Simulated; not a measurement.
System: RbBr, space group Fm-3m (No. 225).

Structure:
```
Rb Br
1.0
     4.84651    0.00000    0.00000
     2.42325    4.19720    0.00000
     2.42325    1.39907    3.95716
Rb Br
1 1
Direct
  0.00000 0.00000 0.00000
  0.50000 0.50000 0.50000
```

Method: plane-wave DFT, spinors without magnetism; energies at scaled volumes of the given cell, shape and fractions fixed, counted from the fit's minimum, third-order Birch-Murnaghan fit. Level: revPBE with D3(BJ)+ATM, spin-orbit coupling, no spin polarisation.

- k mesh: 7×7×7
- occupations: Methfessel–Paxton
- smearing width: 0.1 eV
- potentials: built-in PAW
- wave cutoff: 420 eV
- density cutoff: 1680 eV

Predict the energy and pressure against volume. The volume takes the values 37.83, 38.64, 39.44, 40.25, 41.05, 41.86, 42.66 Å³/atom.

A third-order Birch–Murnaghan fit gives V0 = 42.33 Å³/atom, B0 = 11.8 GPa and B′ = 4.9. The energy falls from 21.92 meV/atom at volume 37.83 Å³/atom to 0.10 meV/atom at 42.66 Å³/atom. The pressure falls from 1.75 GPa at volume 37.83 Å³/atom to −0.09 GPa at 42.66 Å³/atom.

```csv
volume (Å³/atom),energy (meV/atom),pressure (GPa)
37.83,21.92,1.75
38.64,14.17,1.35
39.44,8.32,0.99
40.25,4.15,0.67
41.05,1.50,0.39
41.86,0.19,0.14
42.66,0.10,-0.09
```

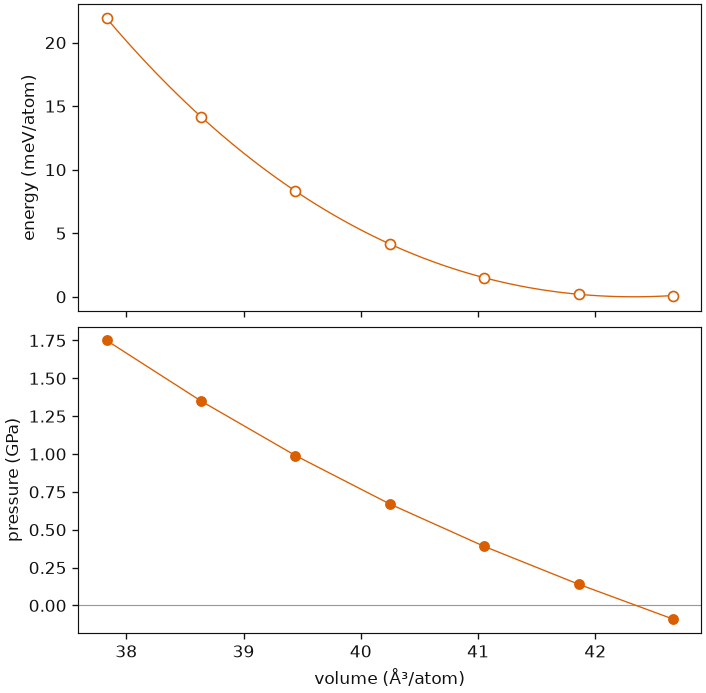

Note: the functional was run on potentials made for another functional.

Time and hardware: the run behind this (2 atoms in its input) needed 17 s of wall time on 2 threads of Arm Neoverse V2. The host was shared, and the program was a development build.
